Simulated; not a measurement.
# Preparing SiO2 (P3_121) as a host crystal

Aim: the runs on the perfect crystal SiO2 (P3_121) that a defect calculation needs first.

Method: plane-wave PAW DFT, r2SCAN; relaxation of the host's cell and atoms, in the first sound run; inputs show where later runs differ.

## 1. The structure

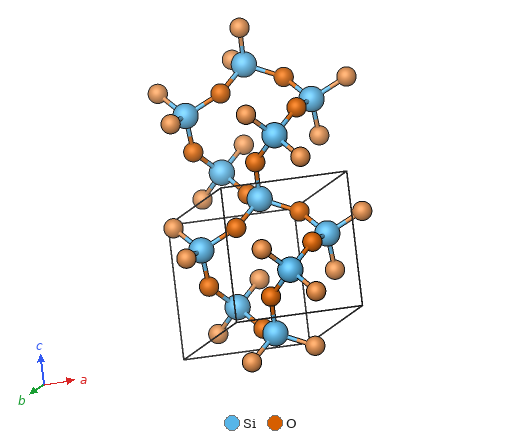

The starting structure, seen from a free direction (silicon blue, oxygen orange). 1×1×2 cells are drawn. Some periodic images of atoms are drawn too.

## 2. Host cell relaxation

Cell and atoms are relaxed together, until forces and stress fall under their thresholds.

Contents of cell/input.yaml:

```yaml
crystal:
  lattice:
    - [4.9149662, 0.0, 0.0]
    - [-2.4574831, 4.2564856, 0.0]
    - [0.0, 0.0, 5.4313011]
  atoms:
    - { symbol: Si, position: [0.53108859, 0.53108859, 0.0] }
    - { symbol: Si, position: [0.0, 0.46891141, 0.66666667] }
    - { symbol: Si, position: [0.46891141, 0.0, 0.33333333] }
    - { symbol: O, position: [0.26922311, 0.41339429, 0.78489098] }
    - { symbol: O, position: [0.58660571, 0.85582882, 0.11822431] }
    - { symbol: O, position: [0.14417118, 0.73077689, 0.45155765] }
    - { symbol: O, position: [0.41339429, 0.26922311, 0.21510902] }
    - { symbol: O, position: [0.73077689, 0.14417118, 0.54844235] }
    - { symbol: O, position: [0.85582882, 0.58660571, 0.88177569] }
basis:
  ecutwfc: 500
  xc_grid: 2
hamiltonian:
  xc: r2scan
kpoints:
  mp_grid: { grid: [7, 7, 5] }
scf:
  occupations: { method: fixed }
  max_iter: 100
relax:
  f_tol: 0.005
  max_steps: 60
  cell: {}
output:
  forces: true
  stress: true
checkpoint:
  write: "../cell.run"
  compress: false
  write_wavefunctions: false
  write_every: 100000
```

Started as:

```
dft run input.yaml --threads 4 --pin off --max-ram 7536MiB --backend cpu --events-out ev --progress --plain --runs-dir out
```

Numbers of over 12 decimals in the logs are rounded to 6 here.

The program printed:

```text
[... repeated set-up lines and file paths are left out, and long positions are rounded to six places ...]
Engine: dft, aarch64-unknown-linux-gnu
Pseudopotentials: kind: paw
Pseudopotential: Si, paw, valence charge 4, recommended cutoff 500 eV (meta_gga), Si.paw
Pseudopotential: O, paw, valence charge 6, recommended cutoff 500 eV (meta_gga), O.paw
Functional definition: r2SCAN
  parameter k0 = 0.174
  parameter k1 = 0.065
  parameter a1 = 4.9479
  exchange = r2scan_x(k0 = k0, k1 = k1, a1 = a1)
  correlation = r2scan_c
Crystal: 9 atoms, lattice volume = 113.625 Å³
Basis set: ecut = 500 eV, 2869 PW (Γ), exchange–correlation on 72×72×80 points (8 copies of the dense FFT grid, shifted against one another)
Bands: 33, of which v1, the nominal top of the filled ones, is band 24 counted from 1 (23 counted from 0)
Symmetry: 6 space group operations
Space group: P3121 (ITA 152), of the structure as read, at distance tolerance 4.8e-5 Å
k-points: 32 of 245 (time reversal used)
Non-local potential: Si, projectors of the file, l = 0: 2, l = 1: 2, l = 2: 2
Non-local potential: O, projectors of the file, l = 0: 2, l = 1: 2, l = 2: 1
PAW form: soft (Blöchl's): semilocal exchange-correlation on the pseudo side does not see the compensation charge
PAW frozen core: Si, regenerated for the run's functional (the file was generated under x = pbe(κ = 0.804, μ = 0.219515), c = pbe(β = 0.066725))
PAW frozen core: O, regenerated for the run's functional (the file was generated under x = pbe(κ = 0.804, μ = 0.219515), c = pbe(β = 0.066725))
PAW one-centre angular grid: Si, 302 points (default); XC on 160 Gauss nodes
PAW one-centre angular grid: O, 302 points (default); XC on 160 Gauss nodes
Initial density: superposition of atomic densities (neutral atoms: chi_scale 0, normalization atom), corrected by the library's trained network
Initial wavefunctions: pseudopotential atomic-orbital guess
Functional: x = r2scan, c = r2scan; τ floored in thin density (d = 2e-4 eV/Å³)
SCF iter   1: F=—  HF=-5340.040348 eV  |F-HF|=—  |Δ(HF+E_count)|=         —  Δρ=6.91e-3  dr2=5.45e-2  dr2_τ=7.86e-1  ethr=1.77e-3  ⟨swp⟩=5.0  Hψ=4830  notcnv=0  defer=203
preconditioner: auto → Resta (q_TF=auto, 2.363 Å⁻¹)  ε∞=2.8  [insulator: Δε(μ)=6.637 eV  Ē_g=18.201 eV  n_scr=22 (ndim 8)  ℏωp=24.1 eV  f_vac=0.112  ε∞_Penn≈2.8]
SCF iter   2: F=—  HF=-5340.292876 eV  |F-HF|=—  |Δ(HF+E_count)|=   2.53e-1  Δρ=4.69e-3  dr2=1.82e-2  dr2_τ=1.14e-3  ethr=1.13e-4  ⟨swp⟩=3.0  Hψ=2238  notcnv=0  defer=224
SCF iter   3: F=—  HF=-5340.289785 eV  |F-HF|=—  |Δ(HF+E_count)|=   3.09e-3  Δρ=5.19e-4  dr2=1.18e-4  dr2_τ=1.46e-4  ethr=3.79e-5  ⟨swp⟩=2.0  Hψ=1616  notcnv=0  defer=191
automatic band count: iteration 3 solves 32 bands in place of 33: the levels show a gap, and the empty bands left out lie too high to hold charge; the band table lists the bands solved (type scf.n_extra_bands for more)
SCF iter   4: F=—  HF=-5340.289904 eV  |F-HF|=—  |Δ(HF+E_count)|=   1.20e-4  Δρ=1.97e-4  dr2=2.11e-5  dr2_τ=2.05e-6  ethr=2.45e-7  ⟨swp⟩=2.0  Hψ=1808  notcnv=0  defer=191
SCF iter   5: F=—  HF=-5340.289909 eV  |F-HF|=—  |Δ(HF+E_count)|=   4.29e-6  Δρ=6.77e-5  dr2=5.14e-6  dr2_τ=2.98e-7  ethr=4.40e-8  ⟨swp⟩=2.0  Hψ=1698  notcnv=0  defer=163
SCF iter   6: F=—  HF=-5340.289909 eV  |F-HF|=—  |Δ(HF+E_count)|=   8.29e-7  Δρ=3.13e-5  dr2=1.20e-6  dr2_τ=1.86e-8  ethr=1.07e-8  ⟨swp⟩=2.3  Hψ=1723  notcnv=0  defer=163
SCF iter   7: F=-5340.289910 eV  HF=-5340.289910 eV  |F-HF|=4.45e-9  |Δ(HF+E_count)|=   1.44e-7  Δρ=5.62e-6  dr2=3.68e-8  dr2_τ=9.91e-10  ethr=2.08e-10  ⟨swp⟩=3.0  Hψ=4547  notcnv=0
SCF 1 converged in 7 iterations: F = -5340.289910 eV  dr2 = 3.68e-8
  greatest PAW one-centre occupation: 0.870 electrons in one spin orbital (limit 2), on the O atom at site 7 (counted from 0), in its partial waves of l = 0
relax step   1: F+E_penalty+E_count = -5340.28990960 eV  Δ(F+E_penalty+E_count) = +0.000e0 eV  max|allowed force component| = 1.517e-2 eV/Å  Δτ_max = 0.0000 Å  P = +0.016 GPa  Ω = 113.625 Å³  (7 SCF iters, dr2 threshold 1.00e-7 eV, accepted)
[... the SCF cycles and remarks between the steps are left out from here to the last step ...]
relax step   2: F+E_penalty+E_count = -5340.29010696 eV  Δ(F+E_penalty+E_count) = -1.974e-4 eV  max|allowed force component| = 1.133e-2 eV/Å  Δτ_max = 0.0006 Å  P = +0.014 GPa  Ω = 113.620 Å³  energy of the carried Pulay correction = +1.962e-6 eV  (4 SCF iters, dr2 threshold 9.49e-8 eV, accepted)
relax step   3: F+E_penalty+E_count = -5340.29031032 eV  Δ(F+E_penalty+E_count) = -2.034e-4 eV  max|allowed force component| = 2.445e-3 eV/Å  Δτ_max = 0.0013 Å  P = +0.003 GPa  Ω = 113.590 Å³  energy of the carried Pulay correction = +1.387e-5 eV  (5 SCF iters, dr2 threshold 4.61e-8 eV, accepted)
Initial wavefunctions: pseudopotential atomic-orbital guess (no wavefunctions were taken with the density)
iter 1 solved again at ethr=3.36e-8 eV; its pass at ethr=3.10e-3 eV (dr2=1.61e-5 eV) is discarded
SCF iter   1: F=—  HF=-5340.290240 eV  |F-HF|=—  |Δ(HF+E_count)|=         —  Δρ=5.96e-5  dr2=9.81e-8  dr2_τ=4.19e-8  ethr=3.36e-8  ⟨swp⟩=3.2  Hψ=7724  notcnv=0  defer=223
SCF iter   2: F=—  HF=-5340.290283 eV  |F-HF|=—  |Δ(HF+E_count)|=   4.38e-5  Δρ=2.99e-5  dr2=2.02e-8  dr2_τ=5.75e-7  ethr=2.04e-10  ⟨swp⟩=2.0  Hψ=1743  notcnv=0  defer=214
SCF iter   3: F=—  HF=-5340.290286 eV  |F-HF|=—  |Δ(HF+E_count)|=   2.91e-6  Δρ=4.91e-6  dr2=1.71e-9  dr2_τ=1.49e-8  ethr=4.21e-11  ⟨swp⟩=2.0  Hψ=1739  notcnv=0  defer=214
SCF iter   4: F=-5340.290286 eV  HF=-5340.290286 eV  |F-HF|=3.27e-11  |Δ(HF+E_count)|=   7.38e-8  Δρ=1.95e-7  dr2=2.96e-11  dr2_τ=8.71e-12  ethr=1.00e-12  ⟨swp⟩=3.2  Hψ=4408  notcnv=0
SCF 4 converged in 4 iterations: F = -5340.290286 eV  dr2 = 2.96e-11
relax step   4: F+E_penalty+E_count = -5340.29028642 eV  Δ(F+E_penalty+E_count) = +2.389e-5 eV  max|allowed force component| = 2.454e-3 eV/Å  Δτ_max = 0.0000 Å  P = +0.004 GPa  Ω = 113.590 Å³  stress off target by 8.02e-3 GPa  SCF on the basis re-selected at this cell (its energy is not comparable with the rows above)  (4 SCF iters)
basis re-selected at this cell: Δ(F+E_penalty+E_count) = +2.389e-5 eV, ΔP = +0.001 GPa vs the last step (what re-selecting the basis moved, of the pressure what is left beyond the Pulay correction that the steps carried, after the strain that the cell walked [...]
SCF converged after 4 iterations
Free energy (F): -5340.290286 eV
Harris-Foulkes:  -5340.290286 eV  (|F-HF|=3.27e-11)
Internal energy: -5340.290286 eV  (E = F + TS)
E sigma→0 (E₀):  -5340.290286 eV
Fermi energy:    2.033249 eV
--- Per-component energies (eV) ---
  E_band       = -241.951346
  E_kinetic    = 1215.420550
  E_local      = -2954.444690  (includes V_loc(G=0)·N_el)
  E_nonlocal   = 353.927636
  E_hartree    = 1063.230465
  E_xc         = -600.438898
  E_vxc        = -794.686605  (∫ρ·V_xc dr)
  E_paw        = -2525.587990  (= ΣΔE_a)
  E_vpaw       = -238.530998  (= ΣTr[D̂ρ^β])
  E_aug_tail   = 0.006447  (compensation charges beyond the density's cutoff)
  E_vtau       = 49.895470  (kinetic-family band-sum trace: ∫τ·v_τ [+ j·A + Jᵃ·Aᵃ] dr)
  E_ewald      = -1891.982862
  E_core_change = -0.420944  (= ΣΔE_core)
  E_smearing   = -0.000000  (= −TS)
  E_closure    = -0.000000  (closes the sum)
  Σ components = -5340.290286   (vs F -5340.290286, Δ=0.00e0)
--- Forces (eV/Å), atoms counted from 1 ---
  atom   1  Si     0.00007874     0.00013637    -0.00000000
  atom   2  Si     0.00007874    -0.00013637     0.00000000
  atom   3  Si    -0.00015747    -0.00000000     0.00000000
  atom   4  O     -0.00061884    -0.00245372    -0.00078191
  atom   5  O      0.00243440     0.00069092    -0.00078191
  atom   6  O     -0.00181556     0.00176279    -0.00078191
  atom   7  O     -0.00181556    -0.00176279     0.00078191
  atom   8  O      0.00243440    -0.00069092     0.00078191
  atom   9  O     -0.00061884     0.00245372     0.00078191
  max |Σ_I F_I| component: 4.64e-17 eV/Å
--- Stress (GPa, compression-positive) ---
        0.001574       0.000000      -0.000000
        0.000000       0.001574       0.000000
       -0.000000       0.000000       0.008023
  P = ⅓ Tr σ = 0.0037 GPa (0.037 kbar)
--- Relaxed structure (3 steps of the walk, 3 accepted, 1 SCFs on fresh bases) ---
  F+E_penalty+E_count = -5340.29028642 eV   max|allowed force component| = 2.454e-3 eV/Å   (the final SCF, on the basis selected at the relaxed cell)
  cell:  # Å, volume = 113.5904 Å³
    - [4.920968, 0.0, -5.544931949102395e-19]
    - [-2.460484, 4.261684, 2.772465974551193e-19]
    - [-6.127447011116191e-19, 0, 5.416390]
  atoms:
    - { symbol: Si, position: [0.531007, 0.531007, 0] }
    - { symbol: Si, position: [8.334973824634606e-17, 0.468993, 0.666667] }
    - { symbol: Si, position: [0.468993, 0, 0.333333] }
    - { symbol: O, position: [0.269006, 0.413232, 0.784611] }
    - { symbol: O, position: [0.586768, 0.855774, 0.117945] }
    - { symbol: O, position: [0.144226, 0.730994, 0.451278] }
    - { symbol: O, position: [0.413232, 0.269006, 0.215389] }
    - { symbol: O, position: [0.730994, 0.144226, 0.548722] }
    - { symbol: O, position: [0.855774, 0.586768, 0.882055] }
```

Elapsed: 15 s, on 4 threads of Arm Neoverse V2, shared host; peak memory 0.48 GiB.

Relaxation path:

| step | energy less that of the first step (eV) | largest force component (eV/Å) | pressure (GPa) | volume (Å³) |
| --- | --- | --- | --- | --- |
| 1 | 0.0000 | 0.0152 | 0.02 | 113.63 |
| 2 | -0.0002 | 0.0113 | 0.01 | 113.62 |
| 3 | -0.0004 | 0.0024 | 0.00 | 113.59 |
| 4* | -0.0004 | 0.0025 | 0.00 | 113.59 |

Relaxation steps marked * repeat the geometry before them on a plane-wave basis chosen anew for their cell, so energy and pressure can jump there.

The run keeps the 6 symmetry operations that it works with, so distortions that break them were not tested.

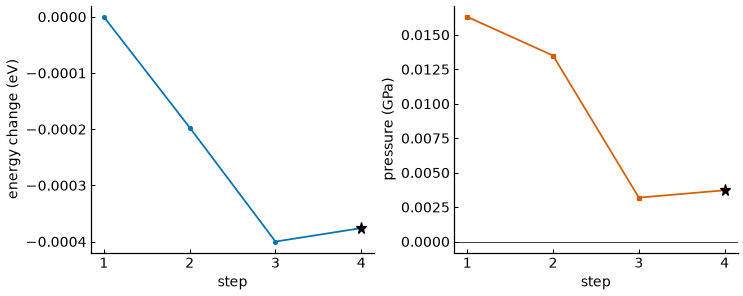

Energy and pressure along the relaxation. Stars mark steps on a basis chosen anew.

| conventional cell, symmetrised | before | after | change |
| --- | --- | --- | --- |
| a (Å) | 4.915 | 4.921 | +0.1 % |
| b (Å) | 4.915 | 4.921 | +0.1 % |
| c (Å) | 5.431 | 5.416 | -0.3 % |
| volume (Å³/atom) | 12.63 | 12.62 | -0.0 % |

This step gave:

| Item | Value |
| --- | --- |
| pressure | 0.003723 GPa |

The cell shrank by 0.0 % in volume.

## 3. Primitive cell on a dense mesh

A dense mesh gives the host's converged energy, against which the supercell's sampling is tested.

This step: plane-wave PAW DFT, r2SCAN; single point of the host's primitive cell on a dense mesh.

Contents of dense/input.yaml:

```yaml
crystal:
  lattice:
    - [4.9209683257, 0.0, 0.0]
    - [-2.4604841628, 4.2616835812, 0.0]
    - [0.0, 0.0, 5.4163897667]
  atoms:
    - { symbol: Si, position: [0.5310074138, 0.5310074138, 0.0] }
    - { symbol: Si, position: [0.0, 0.4689925862, 0.6666666667] }
    - { symbol: Si, position: [0.4689925862, 0.0, 0.3333333333] }
    - { symbol: O, position: [0.269006224, 0.4132323172, 0.7846114147] }
    - { symbol: O, position: [0.5867676828, 0.8557739069, 0.1179447481] }
    - { symbol: O, position: [0.1442260931, 0.730993776, 0.4512780814] }
    - { symbol: O, position: [0.4132323172, 0.269006224, 0.2153885853] }
    - { symbol: O, position: [0.730993776, 0.1442260931, 0.5487219186] }
    - { symbol: O, position: [0.8557739069, 0.5867676828, 0.8820552519] }
basis:
  ecutwfc: 500
  xc_grid: 2
hamiltonian:
  xc: r2scan
kpoints:
  mp_grid: { grid: [7, 7, 5] }
scf:
  occupations: { method: fermi_dirac, width: 0.01 }
  max_iter: 80
```

The program printed:

```text
[...]
Crystal: 9 atoms, lattice volume = 113.590 Å³
Basis set: ecut = 500 eV, 2869 PW (Γ), exchange–correlation on 72×72×80 points (8 copies of the dense FFT grid, shifted against one another)
Bands: 33, of which v1, the nominal top of the filled ones, is band 24 counted from 1 (23 counted from 0)
Symmetry: 6 space group operations
[...]
k-points: 32 of 245 (time reversal used)
[...]
SCF iter   1: F=—  HF=-5340.039595 eV  |F-HF|=—  |Δ(HF+E_count)|=         —  Δρ=7.03e-3  dr2=5.70e-2  dr2_τ=7.88e-1  ethr=1.77e-3  ⟨swp⟩=7.2  Hψ=5596  notcnv=0
[...]
SCF iter   7: F=-5340.290286 eV  HF=-5340.290286 eV  |F-HF|=1.05e-8  |Δ(HF+E_count)|=   2.34e-8  Δρ=8.90e-6  dr2=7.56e-8  dr2_τ=2.46e-9  ethr=2.37e-10  ⟨swp⟩=1.0  Hψ=3155  notcnv=0
SCF 1 converged in 7 iterations: F = -5340.290286 eV  dr2 = 7.56e-8
[...]
SCF converged after 7 iterations
Free energy (F): -5340.290286 eV
[...]
Internal energy: -5340.290286 eV  (E = F + TS)
E sigma→0 (E₀):  -5340.290286 eV
Fermi energy:    5.346845 eV
[...]
```

Elapsed: 4.7 s, on 4 threads; peak memory 0.44 GiB; 18 s of CPU time.

In the SCF lines HF is the Harris–Foulkes energy and dr2 the Hartree energy of the density residual, in eV; the loop may stop once dr2 is under the threshold and the program's other checks hold. Hψ counts applications of the Hamiltonian.

(Part 1 of 3 ends here.)

[Logs are printed without paths, hosts, clocks, repeated set-up lines and the standing remarks that a program may print on its own settings, such as how far it seeks lower states.]

[Hosts, paths, dates, database ids (printed as entryN), source tags and the programs' standing remarks are cut or masked in the printed files.]

[Runs of the host that timed out are not shown.]

[For some hosts the program warned that the k-mesh of the response run may be too coarse for force constants and the static dielectric constant; such warnings are not always shown.]
